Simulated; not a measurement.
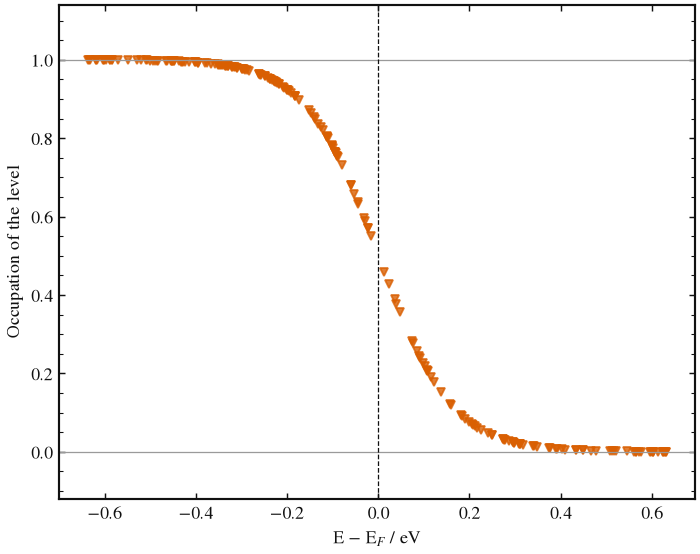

Occupations of the one-electron levels of the k mesh against their energy, from a run on Sc, space group I4/mcm (No. 140), 4 atoms in the cell, with the program.

> Name the smearing function and its width.

Fermi-Dirac smearing with a width of 0.08 eV. The occupations stay between 0 and 1 and have long exponential tails; the slope at the Fermi level is 1/(4 × width).

Time and hardware: the run behind this (4 atoms in its input) took 19 s of wall time on one thread (processor not recorded). The program was a development build.
